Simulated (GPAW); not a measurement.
**Near-edge structure at the Se K edge of Cu2Se (Fm-3m)**

Aim: the near-edge shape at the Se K edge of Cu2Se (Fm-3m), and what the core hole does to it.

Method: X-ray absorption from dipole matrix elements to empty bands, plane-wave PAW LDA, in GPAW 26.7.0.

## 1. The structure

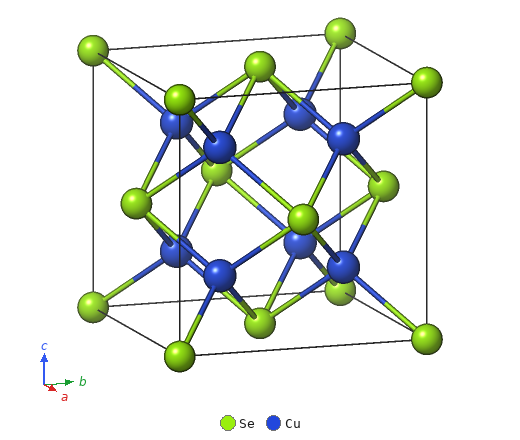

The starting structure, seen slightly off an axis (selenium green, copper blue). This picture shows the conventional cell, with its axes. Some periodic images of atoms are drawn too.

## 2. Ground state of the crystal

A plain self-consistent run shows whether there is a gap, which decides the set-up of the core-hole run.

scf.py

```python
import numpy as np
from ase import Atoms
from ase.parallel import parprint, paropen
from gpaw import GPAW, PW, FermiDirac, Mixer, MixerDif, setup_paths
from gpaw.test import gen
setup_paths.insert(0, '.')
gen('Se', name='nch1s', xcname='LDA', corehole=(1, 0, 0), write_xml=True)
from gpaw.mpi import world
world.barrier()

atoms = Atoms('SeCu2',
    cell=[[0, 2.901009, 2.901009],
     [2.901009, 0, 2.901009],
     [2.901009, 2.901009, 0]],
    scaled_positions=[[0, 0, 0],
     [0.25, 0.25, 0.25],
     [0.75, 0.75, 0.75]],
    pbc=True)
atoms.calc = calc = GPAW(legacy_gpaw=True, mode=PW(430), xc='LDA', setups={0: 'nch1s'},
    kpts={'size': (7, 7, 7), 'gamma': True}, occupations=FermiDirac(0.05),
    charge=0, mixer=Mixer(0.1, 5, 50), maxiter=150,
    convergence={'density': 0.0001}, txt='scf.txt')
energy = atoms.get_potential_energy() + calc.get_reference_energy()
ef = calc.get_fermi_level()
out = dict(energy=energy, fermi=ef, forces=atoms.get_forces().tolist())
parprint(f'all-electron energy {energy:.4f} eV, Fermi level {ef:.4f} eV')
ev = np.array([[calc.get_eigenvalues(k, s) for k in range(len(calc.get_ibz_k_points()))] for s in range(calc.get_number_of_spins())])
out['homo'], out['lumo'], out['counts'] = ev[ev < ef].max(), ev[ev > ef].min(), sorted(set((ev < ef).sum((0, 2)).tolist()))
out['filled'] = (ev[:, 0] < ef).sum(1).tolist()
import json
with paropen('out.json', 'w') as f:
    json.dump(out, f)
```

Command:

```console
> OMP_NUM_THREADS=1 mpirun -n 4 gpaw python scf.py
```

Numbers of over 12 decimals in the logs are rounded to 6 here.

The program printed:

```text
Input parameters:
  convergence: {density: 0.0001}
  kpts: {gamma: True,
         size: (7, 7, 7)}
  maxiter: 150
  mixer: {backend: pulay,
          beta: 0.1,
          method: separate,
          nmaxold: 5,
          weight: 50}
  mode: {ecut: 430.0,
         name: pw}
  occupations: {fixmagmom: False,
                name: fermi-dirac,
                width: 0.05}
  setups: {0: nch1s}

Initialize ...

[... PAW data sets ...]

Reference energy: -155919.367729  # eV

Spin-paired calculation

[... convergence settings ...]
Symmetries present (total): 48
  [... symmetry matrices ...]

343 k-points: 7 x 7 x 7 Monkhorst-Pack grid
20 k-points in the irreducible part of the Brillouin zone
       k-points in crystal coordinates                weights
   0:     0.00000000    0.00000000    0.00000000          1/343
   1:     0.14285714    0.14285714    0.00000000          6/343
   2:     0.14285714    0.14285714    0.14285714          8/343
   3:     0.28571429    0.14285714    0.14285714         12/343
   4:     0.28571429    0.28571429    0.00000000          6/343
   5:     0.28571429    0.28571429    0.14285714         24/343
   6:     0.28571429    0.28571429    0.28571429          8/343
   7:     0.42857143   -0.28571429   -0.28571429         12/343
   8:     0.42857143    0.28571429   -0.42857143         48/343
   9:     0.42857143    0.28571429   -0.28571429         24/343
          ...
  19:     0.42857143    0.42857143    0.42857143          8/343

Wave functions: Plane wave expansion
  Cutoff energy: 430.000 eV
  Number of coefficients (min, max): 965, 999
  Pulay-stress correction: 0.000000 eV/Ang^3 (de/decut=0.000000)
  Using FFTW library
  Wavefunction extrapolation:
    Improved wavefunction reuse through dual PAW basis

Occupation numbers: Fermi-Dirac:
  width: 0.0500  # eV

Eigensolver
   Davidson(niter=2)

Densities:
  Coarse grid: 20*20*20 grid
  Fine grid: 40*40*40 grid
  Total Charge: 0.000000

Density mixing:
  Method: separate
  Backend: pulay
  Linear mixing parameter: 0.1
  old densities: 5
  Width of damping distribution: 1.1
  Damping of long wavelength oscillations: 50

[... Hamiltonian set-up ...]
Number of atoms: 3
Number of atomic orbitals: 22
Number of bands in calculation: 21
Number of valence electrons: 28
Bands to converge: occupied

... initialized

Initializing position-dependent things.

Density initialized from atomic densities
Creating initial wave functions:
  21 bands from LCAO basis set

                     Cu

            Cu

       Se

Atomic positions and initial magnetic moments

Positions:
   0 Se     0.000000    0.000000    0.000000    ( 0.0000,  0.0000,  0.0000)
   1 Cu     1.450505    1.450505    1.450505    ( 0.0000,  0.0000,  0.0000)
   2 Cu     4.351514    4.351514    4.351514    ( 0.0000,  0.0000,  0.0000)

Unit cell:
           periodic     x           y           z      points  spacing
  1. axis:    yes    0.000000    2.901009    2.901009    20     0.1675
  2. axis:    yes    2.901009    0.000000    2.901009    20     0.1675
  3. axis:    yes    2.901009    2.901009    0.000000    20     0.1675

  Lengths:   4.102646   4.102646   4.102646
  Angles:   60.000000  60.000000  60.000000

Effective grid spacing dv^(1/3) = 0.1828

iter:   1   -14.163542
iter:   2   -13.480680   -1.47  -1.38
iter:   3   -13.201589   -1.20  -1.53
iter:   4   -13.230610   -1.94  -1.73
iter:   5   -13.167572   -2.48  -1.77
iter:   6   -13.171856   -1.99  -2.30
iter:   7   -13.155344   -3.22  -2.35
iter:   8   -13.153207   -3.39  -2.79
iter:   9   -13.153224c  -5.09  -3.55
iter:  10   -13.153281c  -5.35  -3.68
iter:  11   -13.153234c  -5.61  -3.83
iter:  12   -13.153237c  -7.46c -4.55c

Converged after 12 iterations.

Dipole moment: (-0.000000, -0.000000, -0.000000) |e|*Ang

Energy contributions relative to reference atoms: (reference = -155919.367729)

Kinetic:         -5.069989
Potential:       +2.713491
External:        +0.000000
XC:             -10.916390
Entropy (-ST):   -0.004021
Local:           +0.121661
SIC:             +0.000000
--------------------------
Free energy:    -13.155247
Extrapolated:   -13.153237

Showing only first 2 kpts
 Kpt  Band  Eigenvalues  Occupancy
  0    12      7.15679    0.34894
  0    13      7.15679    0.34894
  0    14      7.15679    0.34894
  0    15     10.21505    0.00000

  1    12      6.55355    1.99995
  1    13      6.55355    1.99995
  1    14      7.95839    0.00000
  1    15      9.46583    0.00000

Fermi level: 7.07908

No gap
No difference between direct/indirect transitions

Forces in eV/Ang:
  0 Se    0.00000    0.00000   -0.00000
  1 Cu    0.00000    0.00000   -0.00000
  2 Cu   -0.00000   -0.00000    0.00000
Scalar-relativistic atomic LDA calculation for Se (Selenium, Z=34)
Core hole in 1s state (1s occupation: 2.0)
600 radial gridpoints.
|------------------------------------------------|
|------------------------------------------------|
[... the atom generator's iteration count ...]

Energy contributions:
-------------------------
Kinetic:    +2473.673807
XC:           -84.568572
Potential:  -4815.191637
-------------------------
Total:      -2426.086403

state      eigenvalue         ekin         rmax
-----------------------------------------------
1s^2.0 :  -458.454063   585.610500        0.029
2s^2.0 :   -58.944272   113.958427        0.165
2p^6.0 :   -51.926385   111.024402        0.132
3s^2.0 :    -7.811225    26.858720        0.503
3p^6.0 :    -5.612216    24.321149        0.500
3d^10.0:    -1.962010    19.216000        0.451
4s^2.0 :    -0.642093     3.714776        1.502
4p^4.0 :    -0.244602     2.288913        1.798
-----------------------------------------------
(units: Bohr and Hartree)

Generating PAW setup
Kinetic energy of the core from tauc = 2487.595922
Cutoffs:
rc(s)=1.600
rc(p)=1.900
rc(d)=1.600
rc(vbar)=1.440
rc(comp)=1.600
rc(nct)=1.900

Kinetic energy of the core states: 2457.088603
Charge: 0.0
Core electrons: 28.0
Valence electrons: 6.0
Pseudo-core charge: 1.089569
Shape function alpha=3.906
Pseudo-electron charge 7.390631
state    eigenvalue         norm
--------------------------------
4s(2) :    -0.642093     1.095786
*s    :     0.357907
4p(4) :    -0.244602     1.027373
*p    :     0.755398
*d    :     0.000000
--------------------------------

Diagonalizing with gridspacing h=0.050

state   all-electron     PAW
-------------------------------
4s:      -0.642093    -0.642657
4p:      -0.244602    -0.244988
*d:                    0.040490
*f:                    0.073581
-------------------------------
all-electron energy -155932.5210 eV, Fermi level 7.0791 eV
```

Run time: 3.8 s. Hardware: 4 MPI ranks of Arm Neoverse V2, shared host; peak memory 0.17 GiB; 15 s of CPU time.

The mesh shows no gap, so the system is treated as a metal and the core electron is put at the Fermi level (neutral cell).

## 3. Spectrum without a core hole, Se atom 1

Without a hole the spectrum is the empty density of states of the right symmetry on the absorber, weighted by matrix elements. It needs only the small cell and serves as the baseline. The data set with a hole of occupation 0 only carries the core orbital.

The absorber has 8 Cu at 2.51 Å (cubic, site symmetry m-3m).

xas.py

```python
import numpy as np
from ase import Atoms
from ase.parallel import parprint, paropen
from gpaw import GPAW, PW, FermiDirac, Mixer, MixerDif, setup_paths
from gpaw.test import gen
setup_paths.insert(0, '.')
gen('Se', name='nch1s', xcname='LDA', corehole=(1, 0, 0), write_xml=True)
from gpaw.mpi import world
world.barrier()

atoms = Atoms('SeCu2',
    cell=[[0, 2.901009, 2.901009],
     [2.901009, 0, 2.901009],
     [2.901009, 2.901009, 0]],
    scaled_positions=[[0, 0, 0],
     [0.25, 0.25, 0.25],
     [0.75, 0.75, 0.75]],
    pbc=True)
atoms.calc = calc = GPAW(legacy_gpaw=True, mode=PW(430), xc='LDA', setups={0: 'nch1s'},
    kpts={'size': (10, 10, 10), 'gamma': True}, occupations=FermiDirac(0.1),
    charge=0, mixer=Mixer(0.1, 5, 50), maxiter=150,
    convergence={'density': 0.0001}, txt='scf.txt')
energy = atoms.get_potential_energy() + calc.get_reference_energy()
ef = calc.get_fermi_level()
out = dict(energy=energy, fermi=ef, forces=atoms.get_forces().tolist())
parprint(f'all-electron energy {energy:.4f} eV, Fermi level {ef:.4f} eV')
ev = np.array([[calc.get_eigenvalues(k, s) for k in range(len(calc.get_ibz_k_points()))] for s in range(calc.get_number_of_spins())])
out['homo'], out['lumo'], out['counts'] = ev[ev < ef].max(), ev[ev > ef].min(), sorted(set((ev < ef).sum((0, 2)).tolist()))
out['filled'] = (ev[:, 0] < ef).sum(1).tolist()

from ase.units import Ha
from gpaw.xas import dipole_matrix_elements
nb = int(calc.get_number_of_electrons() / 2) + 32
top = nb
nscf = calc.fixed_density(kpts={'size': (8, 8, 8), 'gamma': True},
    convergence={'eigenstates': 1.0}, txt='nscf.txt')
nscf.diagonalize_full_hamiltonian(nbands=nb)
cell = atoms.cell.array
ops = [cell.T @ U.T @ np.linalg.inv(cell.T) for U in nscf.wfs.kd.symmetry.op_scc]
E = np.arange(-25, 34, 0.1)
fwhm = np.interp(E, [4, 25], [2.33, 3.5])
Y, X, zero, highest = 0, 0, 1e9, 1e9
for spin in range(nscf.get_number_of_spins()):
    wfs = nscf.wfs
    A = dipole_matrix_elements(wfs.setups[0])
    eps = np.zeros((wfs.kd.nibzkpts, nb))
    d = np.zeros((3, A.shape[1], wfs.kd.nibzkpts, nb), complex)
    for kpt in wfs.kpt_u:
        if kpt.s == spin and 0 in kpt.P_ani:
            eps[kpt.k] = kpt.eps_n * Ha
            d[:, :, kpt.k] = (kpt.weight * wfs.nspins / 2) ** 0.5 * np.inner(A, kpt.P_ani[0])
    world.sum(eps)
    world.sum(d)
    T = np.einsum('amkn,bmkn->abkn', d, d.conj()).real
    T = sum(np.einsum('ai,ijkn,bj->abkn', R, T, R) for R in ops) / len(ops)
    empty = eps > ef
    zero, highest = min(zero, eps[empty].min()), min(highest, eps[:, top - 1].min())
    lines = [(eps, T, empty)] if spin == 0 else lines + [(eps, T, empty)]
for eps, T, empty in lines:
    f = np.einsum('aakn->akn', T).reshape(3, -1)
    x = eps.ravel() - zero
    w = np.interp(x, E, fwhm) / 2.35482
    g = np.exp(-0.5 * ((E[:, None] - x) / w) ** 2) / (w * (2 * np.pi) ** 0.5)
    Y = Y + (f * empty.ravel()) @ g.T
    X = X + (f * ~empty.ravel()) @ g.T
out.update(E=E.round(2).tolist(), xas=Y.tolist(), xes=X.tolist(), zero=zero, valid=highest - zero, nk=len(eps), nb=nb)
for i in range(0, len(E), 10):
    parprint(f'{E[i]:7.2f}', *(f'{v:10.3e}' for v in Y[:, i]))
import json
with paropen('out.json', 'w') as f:
    json.dump(out, f)
```

Command:

```console
> OMP_NUM_THREADS=1 mpirun -n 4 gpaw python xas.py
```

The program printed:

```text
Input parameters:
  convergence: {density: 0.0001}
  kpts: {gamma: True,
         size: (10, 10, 10)}
  maxiter: 150
  mixer: {backend: pulay,
          beta: 0.1,
          method: separate,
          nmaxold: 5,
          weight: 50}
  mode: {ecut: 430.0,
         name: pw}
  occupations: {fixmagmom: False,
                name: fermi-dirac,
                width: 0.1}
  setups: {0: nch1s}

Initialize ...

[...]
*p    :     0.755398
*d    :     0.000000
--------------------------------

Diagonalizing with gridspacing h=0.050

state   all-electron     PAW
-------------------------------
4s:      -0.642093    -0.642657
4p:      -0.244602    -0.244988
*d:                    0.040490
*f:                    0.073581
-------------------------------
all-electron energy -155932.5329 eV, Fermi level 7.1075 eV
[...]
32.00  9.301e-08  9.301e-08  9.301e-08
  33.00  9.541e-08  9.541e-08  9.541e-08
[key lines of the parts left out:]
Converged after 13 iterations.
Dipole moment: (-0.000000, 0.000000, 0.000000) |e|*Ang
Free energy:    -13.170735
Fermi level: 7.10746
```

It took 21 s on 4 MPI ranks; peak memory 0.3 GiB; 85 s of CPU time.

The Se K spectrum, Se atom 1, no core hole (energy from the lowest empty level; intensity scaled to a mean of 1 over the first 20 eV):

```csv
E (eV),intensity
-2.0,0.01
-0.5,0.13
1.0,0.51
2.5,0.85
4.0,1.61
5.5,1.80
7.0,1.57
8.5,1.15
10.0,0.75
11.5,0.65
13.0,0.93
14.5,0.97
16.0,0.89
17.5,0.75
19.0,0.68
20.5,0.74
22.0,0.75
23.5,0.80
25.0,0.85
26.5,0.72
28.0,0.62
29.5,0.74
31.0,0.83
```

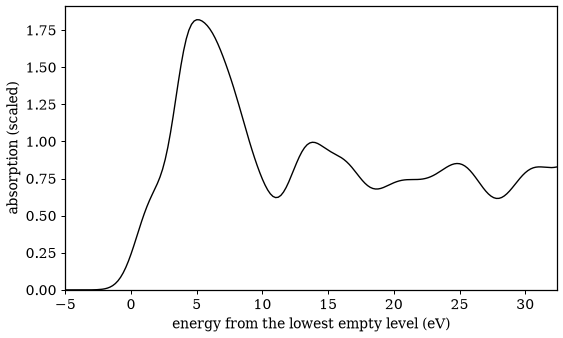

The Se K edge, Se atom 1, no core hole: main maxima at 5.0, 13.8 and 24.8 eV.

Main maxima below 30 eV (height): 5.0 eV (1.82), 13.8 eV (0.99) and 24.8 eV (0.85). A K edge sees empty p states on the absorber.

The same matrix elements for filled bands give the Se K emission of Se atom 1 (ground-state approximation; energy from the lowest empty level, largest value 1):

```csv
E (eV),emission
-24.0,0.00
-22.5,0.00
-21.0,0.00
-19.5,0.00
-18.0,0.00
-16.5,0.00
-15.0,0.00
-13.5,0.00
-12.0,0.00
-10.5,0.00
-9.0,0.04
-7.5,0.40
-6.0,0.95
-4.5,0.66
-3.0,0.19
-1.5,0.35
0.0,0.21
1.5,0.02
3.0,0.00
```

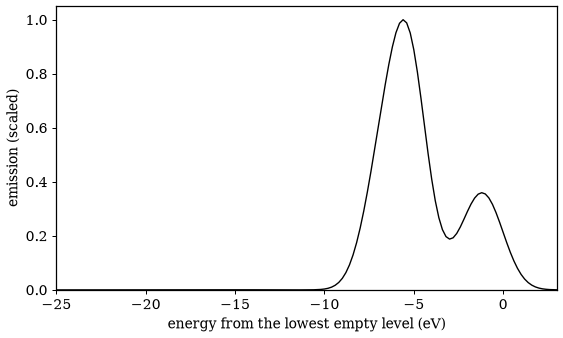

X-ray emission from the filled bands.

Emission maxima: -5.6 eV (1.00) and -1.2 eV (0.36).

## 4. Supercell without a hole, the energy reference

The photon energy needs a difference of total energies, so the cell and mesh of the coming hole run are first run without a hole.

Edit scf.py of step 2 so:

```diff
@@ -10,12 +10,27 @@
 
-atoms = Atoms('SeCu2',
-    cell=[[0, 2.901009, 2.901009],
-     [2.901009, 0, 2.901009],
-     [2.901009, 2.901009, 0]],
+atoms = Atoms('Se6Cu12',
+    cell=[[2.901009, 5.802018, 2.901009],
+     [5.802018, -2.901009, -2.901009],
+     [-2.901009, 5.802018, -2.901009]],
     scaled_positions=[[0, 0, 0],
-     [0.25, 0.25, 0.25],
-     [0.75, 0.75, 0.75]],
+     [0.5, 0.33333333, 0.16666667],
+     [0, 0.66666667, 0.33333333],
+     [0, 0.33333333, 0.66666667],
+     [0.5, 0.66666667, 0.83333333],
+     [0.5, 0, 0.5],
+     [0.375, 0, 0.875],
+     [0.875, 0.33333333, 0.04166667],
+     [0.375, 0.66666667, 0.20833333],
+     [0.375, 0.33333333, 0.54166667],
+     [0.875, 0.66666667, 0.70833333],
+     [0.875, 0, 0.375],
+     [0.125, 0, 0.625],
+     [0.625, 0.33333333, 0.79166667],
+     [0.125, 0.66666667, 0.95833333],
+     [0.125, 0.33333333, 0.29166667],
+     [0.625, 0.66666667, 0.45833333],
+     [0.625, 0, 0.125]],
     pbc=True)
 atoms.calc = calc = GPAW(legacy_gpaw=True, mode=PW(430), xc='LDA', setups={0: 'nch1s'},
-    kpts={'size': (7, 7, 7), 'gamma': True}, occupations=FermiDirac(0.05),
+    kpts={'size': (4, 4, 4), 'gamma': True}, occupations=FermiDirac(0.1),
     charge=0, mixer=Mixer(0.1, 5, 50), maxiter=150,
```

Command:

```console
> OMP_NUM_THREADS=1 mpirun -n 4 gpaw python scf.py
```

The program printed:

```text
Input parameters:
  convergence: {density: 0.0001}
  kpts: {gamma: True,
         size: (4, 4, 4)}
  maxiter: 150
  mixer: {backend: pulay,
          beta: 0.1,
          method: separate,
          nmaxold: 5,
          weight: 50}
  mode: {ecut: 430.0,
         name: pw}
  occupations: {fixmagmom: False,
                name: fermi-dirac,
                width: 0.1}
  setups: {0: nch1s}

Initialize ...

[...]
4s(2) :    -0.642093     1.095786
*s    :     0.357907
4p(4) :    -0.244602     1.027373
*p    :     0.755398
*d    :     0.000000
--------------------------------

Diagonalizing with gridspacing h=0.050

state   all-electron     PAW
-------------------------------
4s:      -0.642093    -0.642657
4p:      -0.244602    -0.244988
*d:                    0.040490
*f:                    0.073581
-------------------------------
all-electron energy -935595.1871 eV, Fermi level 7.0826 eV
[key lines of the parts left out:]
Converged after 15 iterations.
Dipole moment: (0.000000, 0.000000, 0.000000) |e|*Ang
Free energy:    -79.015445
Fermi level: 7.08258
```

Run time: 1.9 min. Hardware: 4 MPI ranks; peak memory 0.42 GiB.

Reference energy: -935595.187 eV with the cores included.

(Continued in part 2 of 3.)

[Banner, clock and machine lines of the logs are left out without a mark of their own.]

[Logs are printed without paths, hosts, clocks, repeated set-up lines and the standing remarks that a program may print on its own settings, such as how far it seeks lower states.]

[Hosts, paths, dates, database ids (printed as entryN), source tags and the programs' standing remarks are cut or masked in the printed files.]

[Lists of maxima count a maximum above −3 eV only where it reaches 4 % of the highest in the window and stands out from its surroundings by 2 % of it (1.5 % where it reaches 55 %); shoulders and weaker maxima are passed over, and of the rest the first, up to two pre-edge ones and the few strongest are named.]
